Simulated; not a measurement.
# Ga3Pt5: single-point calculation

The run: single-point calculation of Ga3Pt5 (Cmmm, 8 atoms in the cell). Method and program: DFT PBE, scalar-relativistic, plane waves, PAW, no spin polarisation.

The structure derives from an entry of the Crystallography Open Database. Figures and captions count atoms from 1; the log counts them from 0 in places.

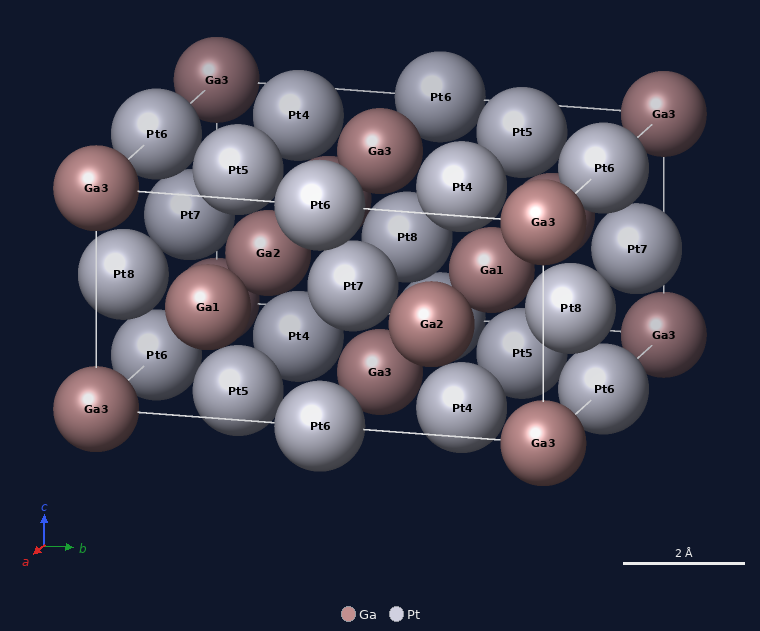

The structure as given in the input (spheres-only view of the cell 2 times as large as that of the calculation, set on its symmetry axes, seen slightly off an axis; atoms are numbered from 1 in the order of the input). An atom can appear more than once, as a periodic image.

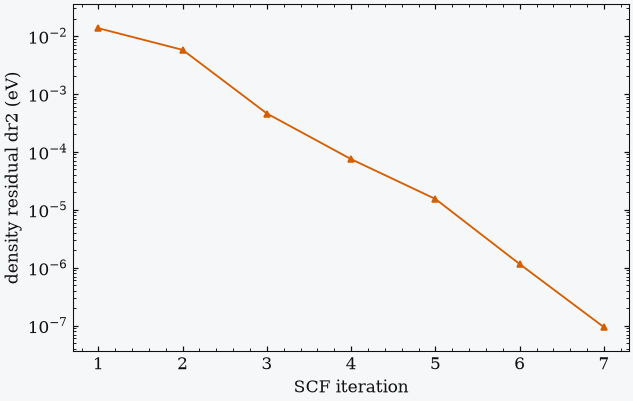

Convergence of the self-consistent field: density residual dr2 against the SCF iteration. The residual falls at every step.

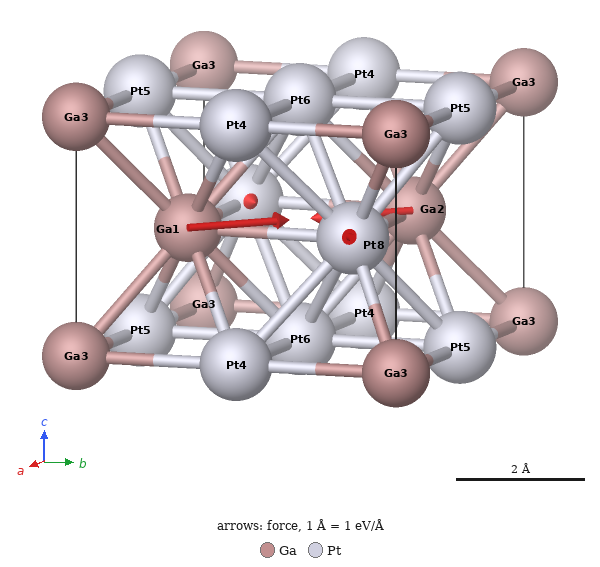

Forces on the atoms as red arrows (ball-and-stick view of the cell of the calculation, seen slightly off an axis; atoms are numbered from 1 in the order of the input). The largest act on Ga1, Ga2 (1.76 eV/Å). The geometry is not a stationary point of this energy.

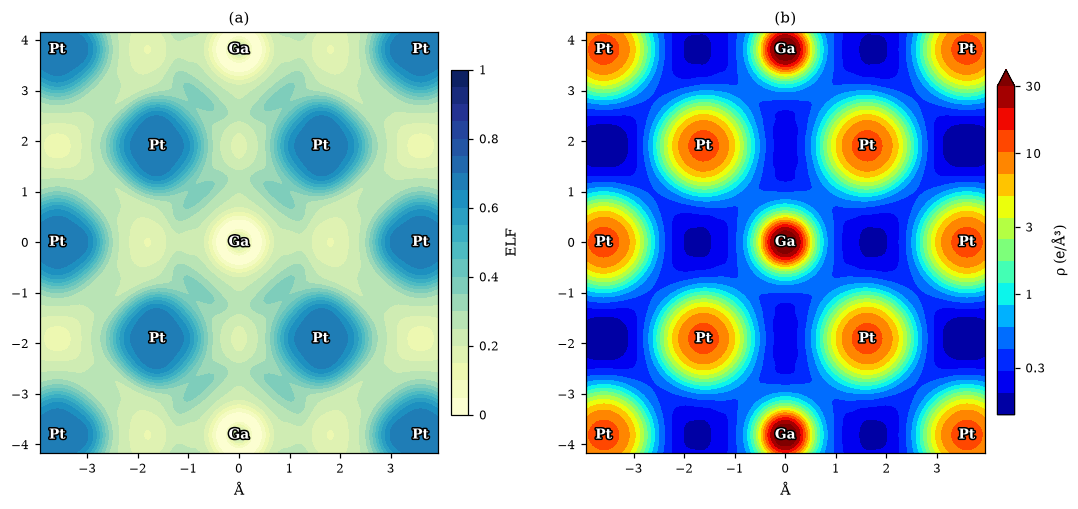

(a) electron localisation function; (b) valence electron density on the (010) plane of the conventional cell. Ga–Pt (2.50 Å): ρ at the midpoint is about 0.5 e/Å³; the ELF is about 0.35 at the midpoint; no localised pair between them. Pt–Pt (2.74 Å): the density is about 0.39 e/Å³ at the midpoint; the ELF is about 0.25 at the midpoint; no localised pair between them. Away from the nuclei the density in this plane falls to 0.14 e/Å³ at its lowest. The strong features right at Pt lie inside the PAW spheres (semicore, d or f shells) and say nothing about bonding. In a PAW calculation such maps are meaningful between the atoms, not at the nuclei.

The input that produced these results follows, with the program's output.

The input
```yaml
crystal:
  lattice:
    - [3.5916205107, -3.8769226239, 0.0]
    - [3.5916205107, 3.8769226239, 0.0]
    - [0.0, 0.0, 3.8117520904]
  atoms:
    - { symbol: Ga, position: [0.75, 0.25, 0.5] }
    - { symbol: Ga, position: [0.25, 0.75, 0.5] }
    - { symbol: Ga, position: [0.0, 0.0, 0.0] }
    - { symbol: Pt, position: [0.0, 0.5, 0.0] }
    - { symbol: Pt, position: [0.5, 0.0, 0.0] }
    - { symbol: Pt, position: [0.5, 0.5, 0.0] }
    - { symbol: Pt, position: [0.225, 0.225, 0.5] }
    - { symbol: Pt, position: [0.775, 0.775, 0.5] }
basis:
  ecutwfc: 420
  fft_grid_basis: typed
kpoints:
  mp_grid: { grid: [6, 6, 8] }
hamiltonian:
  xc: pbe
  pseudopotentials: { kind: paw }
scf:
  occupations: { method: gaussian, width: 0.05 }
output:
  forces: true
  stress: true
  eigenvalues: true
  bader: true
  write_density: true
  volumetric_format: npy
  elf: true
```

Launch command:
```bash
dft run input.yaml --threads 2 --pin off --max-ram 4096MiB --backend cpu --events-out ev --progress --plain --runs-dir out
```

The program's output
```
Engine: dft, x86_64-unknown-linux-gnu
Pseudopotentials: kind: paw
Pseudopotential: Ga, paw, valence charge 13, recommended cutoff 420 eV (normal), Ga.paw
Pseudopotential: Pt, paw, valence charge 18, recommended cutoff 420 eV (normal), Pt.paw
Functional definition: PBE
  parameter kappa = 0.804
  parameter beta = 0.06672455060314922
  exchange = pbe_x(kappa = kappa, mu = beta*pi^2/3)
  correlation = pbe_c(beta = beta)
Crystal: 8 atoms, lattice volume = 106.153 Å³
Basis set: ecut = 420 eV, 2061 PW (Γ), exchange–correlation on 72×72×54 points (8 copies of the dense FFT grid, shifted against one another)
Bands: 78, of which v1, the nominal top of the filled ones, is band 65 counted from 1 (64 counted from 0)
Symmetry: 8 space group operations
Space group: Cmmm (ITA 65), of the structure as read, at distance tolerance 4.7e-5 Å
k-points: 65 of 288
Non-local potential: Ga, projectors of the file, l = 0: 2, l = 1: 2, l = 2: 3, l = 3: 1
Non-local potential: Pt, projectors of the file, l = 0: 3, l = 1: 2, l = 2: 2, l = 3: 1
PAW form: soft (Blöchl's): semilocal exchange-correlation on the pseudo side does not see the compensation charge
PAW one-centre angular grid: Ga, 590 points (default); XC on 64 Gauss nodes
PAW one-centre angular grid: Pt, 590 points (default); XC on 64 Gauss nodes
Initial density: superposition of atomic densities (neutral atoms: chi_scale 0, normalization atom), corrected by the library's trained network
Initial wavefunctions: pseudopotential atomic-orbital guess
Functional: x = pbe(κ = 0.804, μ = 0.2195149727645171), c = pbe(β = 0.06672455060314922)
SCF iter   1: F=—  HF=-73966.406953 eV  |F-HF|=—  |Δ(HF+E_count)|=         —  Δρ=4.27e-3  dr2=1.36e-2  ethr=1.77e-3  ⟨swp⟩=5.9  Hψ=18148  notcnv=0  defer=13
preconditioner: auto → Kerker (q_TF=auto, 2.818 Å⁻¹)  [metal: Δε(μ)=0.018 eV  Ē_g=13.596 eV  σ=0.050 eV  W_gap=0.20  n_scr=38 (ndim 8)  ℏωp=34.0 eV  f_vac=0.000  D(μ)=3.31/eV (n_scr^D=22)]
SCF iter   2: F=—  HF=-73966.407842 eV  |F-HF|=—  |Δ(HF+E_count)|=   8.89e-4  Δρ=2.43e-3  dr2=5.75e-3  ethr=1.05e-5  ⟨swp⟩=1.9  Hψ=6640  notcnv=0  defer=73
SCF iter   3: F=—  HF=-73966.407033 eV  |F-HF|=—  |Δ(HF+E_count)|=   8.09e-4  Δρ=4.69e-4  dr2=4.58e-4  ethr=4.46e-6  ⟨swp⟩=2.0  Hψ=6446  notcnv=0  defer=73
SCF iter   4: F=—  HF=-73966.406939 eV  |F-HF|=—  |Δ(HF+E_count)|=   9.40e-5  Δρ=2.40e-4  dr2=7.45e-5  ethr=3.55e-7  ⟨swp⟩=2.0  Hψ=7576  notcnv=0  defer=73
SCF iter   5: F=—  HF=-73966.406811 eV  |F-HF|=—  |Δ(HF+E_count)|=   1.28e-4  Δρ=9.15e-5  dr2=1.53e-5  ethr=5.77e-8  ⟨swp⟩=2.0  Hψ=7372  notcnv=0  defer=73
SCF iter   6: F=—  HF=-73966.406804 eV  |F-HF|=—  |Δ(HF+E_count)|=   7.36e-6  Δρ=4.17e-5  dr2=1.15e-6  ethr=1.18e-8  ⟨swp⟩=2.0  Hψ=7494  notcnv=0  defer=73
SCF iter   7: F=-73966.406804 eV  HF=-73966.406804 eV  |F-HF|=5.56e-8  |Δ(HF+E_count)|=   2.86e-7  Δρ=1.04e-5  dr2=9.36e-8  ethr=7.75e-11  ⟨swp⟩=7.3  Hψ=25268  notcnv=0
SCF 1 converged in 7 iterations: F = -73966.406804 eV  dr2 = 9.36e-8
  greatest PAW one-centre occupation: 1.000 electrons in one spin orbital (limit 2), on the Pt atom at site 4 (counted from 0), in its partial waves of l = 0
SCF converged after 7 iterations
Free energy (F): -73966.406804 eV
Harris-Foulkes:  -73966.406804 eV  (|F-HF|=5.56e-8)
Internal energy: -73966.402654 eV  (E = F + TS)
E sigma→0 (E₀):  -73966.404729 eV
Entropy (-TS):   -0.004150 eV (-0.519 meV/atom)
Fermi energy:    23.386939 eV
--- Per-component energies (eV) ---
  E_band       = -350.939249
  E_kinetic    = 3577.362478
  E_local      = -11337.912449  (includes V_loc(G=0)·N_el)
  E_nonlocal   = 2279.513432
  E_hartree    = 4766.122431
  E_xc         = -1532.368050
  E_vxc        = -1710.618155  (∫ρ·V_xc dr)
  E_paw        = -53246.290559  (= ΣΔE_a)
  E_vpaw       = -2691.507928  (= ΣTr[D̂ρ^β])
  E_aug_tail   = 0.000603  (compensation charges beyond the density's cutoff)
  E_ewald      = -18472.830540
  E_smearing   = -0.004150  (= −TS)
  E_closure    = 0.000000  (closes the sum)
  Σ components = -73966.406804   (vs F -73966.406804, Δ=0.00e0)
--- Forces (eV/Å), atoms counted from 1 ---
  atom   1  Ga     0.00000000     1.76337206    -0.00000000
  atom   2  Ga    -0.00000000    -1.76337206     0.00000000
  atom   3  Ga     0.00000000     0.00000000     0.00000000
  atom   4  Pt     0.00000000     0.00000000     0.00000000
  atom   5  Pt     0.00000000     0.00000000     0.00000000
  atom   6  Pt     0.00000000     0.00000000    -0.00000000
  atom   7  Pt     0.32283197     0.00000000     0.00000000
  atom   8  Pt    -0.32283197     0.00000000    -0.00000000
  max |Σ_I F_I| component: 7.57e-29 eV/Å
--- Stress (GPa, compression-positive) ---
       40.926962       0.000000       0.000000
        0.000000      40.107113      -0.000000
        0.000000      -0.000000      36.379238
  P = ⅓ Tr σ = 39.1378 GPa (391.378 kbar)
--- Band table (eV; the first three rows and the last of 65) ---
  k-point 0: bands = ["-75.9519", "-75.9473", "-75.8926", "-75.8895", "-75.3868", "-30.3808", "-30.3742", "-30.2835", "-30.2639", "-30.2527", "-30.2440", "-30.2306", "-30.1970", "-30.1959", "-30.1578", "-30.0876", "-30.0840", "-29.6328", "-29.6292", "-29.5951", "7.2614", "7.2815", "7.4034", "7.4114", "7.4153", "7.5186", "7.5764", "7.5787", "7.5851", "7.6054", "7.6055", "7.6113", "7.6597", "7.6706", "7.7908", "10.0384", "14.0881", "14.2362", "15.4732", "15.7759", "16.4680", "16.4827", "16.6862", "16.9714", "17.0491", "17.1178", "17.1562", "17.8548", "18.8043", "18.9298", "19.1993", "19.5235", "19.5846", "19.8289", "20.3972", "20.6417", "20.6426", "21.0805", "21.2082", "21.5354", "21.5507", "21.6037", "21.7104", "22.2373", "23.1443", "23.2303", "23.8105", "24.6339", "26.8419", "28.0714", "29.0127", "29.6950", "29.9214", "30.1948", "30.3198", "31.2472", "31.5857", "32.3809"]
  k-point 1: bands = ["-75.9513", "-75.9473", "-75.8926", "-75.8900", "-75.3868", "-30.3703", "-30.3646", "-30.3230", "-30.3033", "-30.2503", "-30.2440", "-30.2328", "-30.1668", "-30.1578", "-30.1492", "-30.0982", "-30.0946", "-29.6328", "-29.6287", "-29.5957", "7.2740", "7.3015", "7.4010", "7.4086", "7.4227", "7.5210", "7.5549", "7.5630", "7.5804", "7.6110", "7.6186", "7.6316", "7.6514", "7.6655", "7.7789", "10.2320", "14.0015", "14.3115", "15.4772", "15.8624", "16.4721", "16.5077", "16.5800", "17.0063", "17.1427", "17.2943", "17.3560", "18.0061", "18.4907", "18.5728", "19.3627", "19.5011", "19.8619", "20.0381", "20.1177", "20.5653", "20.5845", "20.7008", "21.1185", "21.3073", "21.4048", "21.6216", "21.6244", "22.0284", "23.4089", "23.6216", "24.0791", "24.5320", "27.1998", "27.2275", "27.8952", "29.8289", "30.1457", "30.3322", "30.8396", "30.8859", "31.1563", "31.4720"]
  k-point 2: bands = ["-75.9500", "-75.9473", "-75.8926", "-75.8913", "-75.3868", "-30.3792", "-30.3548", "-30.3408", "-30.3371", "-30.2440", "-30.2391", "-30.2381", "-30.1723", "-30.1278", "-30.1244", "-30.1069", "-30.0975", "-29.6328", "-29.6274", "-29.5973", "7.3080", "7.3553", "7.3892", "7.3957", "7.4290", "7.5377", "7.5387", "7.5433", "7.5893", "7.6191", "7.6229", "7.6279", "7.6371", "7.6617", "7.7516", "10.8007", "13.8127", "14.3702", "15.4812", "16.0084", "16.2465", "16.3189", "16.8832", "17.1424", "17.4029", "17.6414", "17.6764", "18.3179", "18.3998", "18.5102", "19.3237", "19.3601", "19.4673", "19.8980", "20.0466", "20.3735", "20.4020", "20.5936", "20.8269", "20.9408", "20.9853", "21.5129", "21.6406", "22.0784", "23.0568", "24.1603", "24.2864", "25.6044", "26.1079", "26.7331", "27.1990", "28.3367", "28.7561", "29.9501", "30.2103", "31.0981", "31.4027", "31.6414"]
  k-point 64: bands = ["-75.9478", "-75.9473", "-75.8927", "-75.8926", "-75.3874", "-30.4059", "-30.3933", "-30.2773", "-30.2600", "-30.2496", "-30.2183", "-30.1896", "-30.1884", "-30.1851", "-30.1555", "-30.0604", "-30.0404", "-29.7282", "-29.6630", "-29.6266", "7.3725", "7.4303", "7.4367", "7.4692", "7.4930", "7.5176", "7.5730", "7.5739", "7.5790", "7.6284", "7.6333", "7.6559", "7.6622", "7.6644", "7.6885", "13.8051", "14.0995", "14.7855", "14.9645", "15.2657", "16.1035", "16.7608", "16.9253", "17.2662", "17.3621", "17.4212", "17.5040", "17.5188", "18.0572", "18.1349", "18.4613", "18.6056", "18.7760", "19.4188", "19.6336", "19.8466", "19.9228", "20.1360", "20.2761", "20.6088", "20.7666", "20.7982", "21.3545", "21.8303", "23.1005", "23.3541", "24.0922", "24.1668", "28.3325", "29.6318", "29.9335", "30.1822", "30.3074", "31.1239", "31.4146", "31.5252", "31.8623", "31.8678"]
--- Bader charges: 8 sites ---
  site symbol  charge [e]  shift [e]
     0     Ga      0.9230     0.0008
     1     Ga      0.9230     0.0008
     2     Ga      0.8513     0.0001
     3     Pt     -0.5747     0.0009
     4     Pt     -0.5746     0.0009
     5     Pt     -0.3771     0.0003
     6     Pt     -0.5854     0.0002
     7     Pt     -0.5855     0.0002
  estimated error of the sums over rays = 9.4e-4 e
```

Summary

| quantity | value |
| --- | --- |
| outcome | converged |
| space group (tolerance 0.01 Å) | Cmmm (65) |
| electrons treated | 129 |
| free energy | −73966.4068 eV |
| Fermi energy | 23.387 eV |
| gap on the k-point mesh | none (metallic) |
| pressure | 39.14 GPa |
| largest force (length of the vector) | 1.763 eV/Å |
| hardware | 2 threads of Intel Xeon @ 2.50GHz (Skylake/Cascade Lake), 189 GiB of memory available, shared host |
| wall time | 2 min (CPU time 3.9 min) |
| peak memory | 0.69 GiB |

Notes

Spin–orbit coupling is left out, which matters for Pt. The cell is under a pressure of 39 GPa at this level, so it is not at its equilibrium volume.
